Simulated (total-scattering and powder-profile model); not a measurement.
# Mg₂Cu₃Si: the same G(r) from short and from long data

Mg₂Cu₃Si, hexagonal, space group P6₃/mmc (No. 194), a = 4.972 Å and c = 7.805 Å (computed by DFT). G(r) was computed from the structure for X-rays, with the data cut at Q = 12 and 18 Å⁻¹.

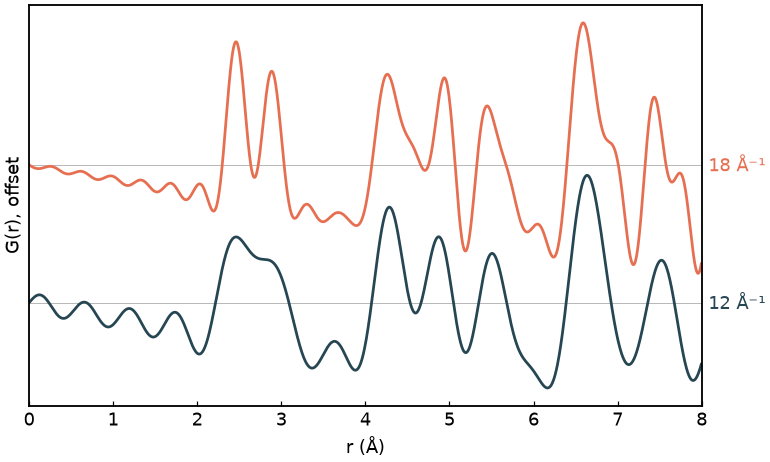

Two distances can be told apart only if they differ by about π/Q_max, which is 0.26 Å at 12 Å⁻¹ and 0.17 Å at 18 Å⁻¹. Thermal motion sets another limit: the pairs at the first distance alone give a peak about 0.19 Å wide, however far the data go. The cut also leaves ripples around every peak, with a period of about 2π/Q_max, 0.52 Å in the lowest curve. They are no distances, though they look like small peaks. Whether Mg₂Cu₃Si takes this structure at room conditions isn't tested here.
